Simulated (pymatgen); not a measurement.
# RbPO₃ in two crystal structures

RbPO₃ is shown here in two structures: orthorhombic Cmcm with a = 6.074 Å, b = 13.382 Å and c = 4.863 Å, and orthorhombic Pnma with a = 4.518 Å, b = 6.098 Å and c = 12.758 Å; both cells were computed by DFT. Both X-ray powder patterns were calculated from the crystal structure from 1° to 40° for Co Kα₁ radiation (1.7890 Å) (kinematic theory, neutral, spherical atoms, B factors of 0.3 to 0.5 Å²). Lines under 0.5 % of the strongest are left out.

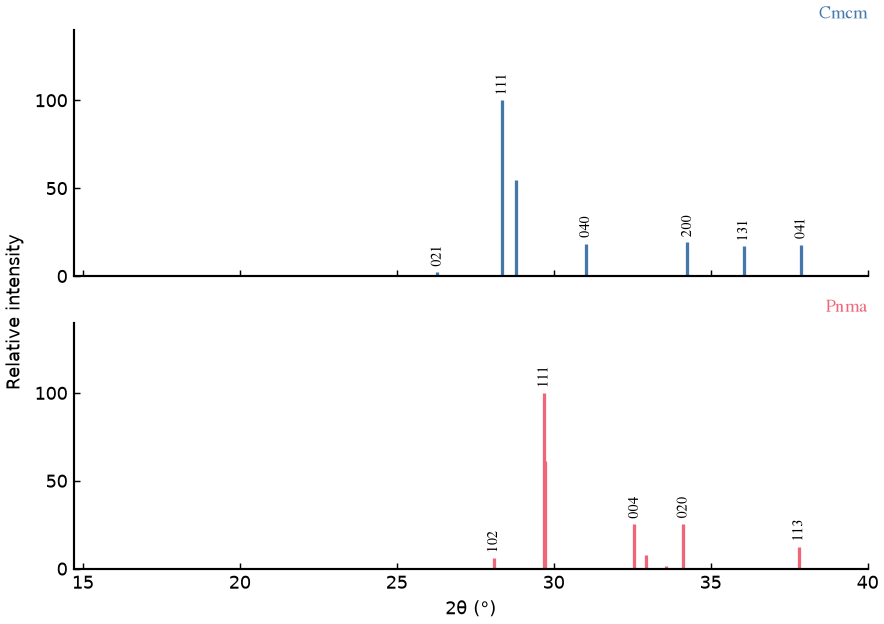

A line at 28.81° (55 %) points to Cmcm: Pnma has none within 0.6° of it. A line at 29.69° (100 %) points to Pnma: Cmcm has none within 0.6° of it. The Cmcm form takes 19.8 Å³ an atom, the Pnma form 17.6 Å³. The simulation doesn't tell which of the two is stable.

What the underlying runs cost (pymatgen, X-ray powder pattern, RbPO3): 2 runs, 1.2 s each, on 1 thread of Arm Neoverse V2, shared host.
